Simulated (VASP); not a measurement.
# FeO: density of states

FeO, tetragonal, space group I4/mmm (No. 139), a = 3.137 Å and c = 4.113 Å. A PBEsol+U calculation with U = 5 eV on Fe d in VASP (13 × 13 × 13 k-points). The cell was relaxed with PBEsol+U. Zero is the top of the valence band.

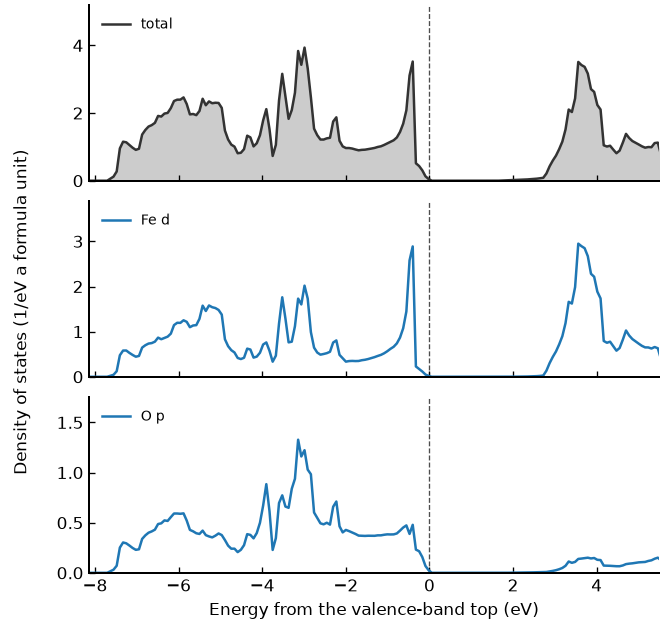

Between 0 and 1.56 eV the mesh has no states: that is the gap. A run along a band path gives 1.52 eV. From about −7.6 eV up to zero the filled states follow one another without a break and hold 12 electrons a formula unit; taken together they are a mix of Fe d (50 %) and O p (30 %). The run's other 2 electrons a formula unit lie deeper. Gaps from PBEsol+U hang on the choice of U and are often still too small. The moments, up to 3.8 μB an atom, cancel, and both spins have the same total. The cell that ran holds 4 atoms. Just above the gap the states are so sparse that the curve seems empty up to about 2.1 eV. Shares are parts of the total, and like the curves by orbital they count only what lies inside spheres round the atoms.

Cost of the run (VASP, SCF and DOS, PBEsol+U, spin-polarised, FeO, 4 atoms, k-mesh 13×13×13, cutoff 520 eV): 5.9 min of wall time on 4 MPI ranks of AMD EPYC 7R43 (Zen 3), shared host.
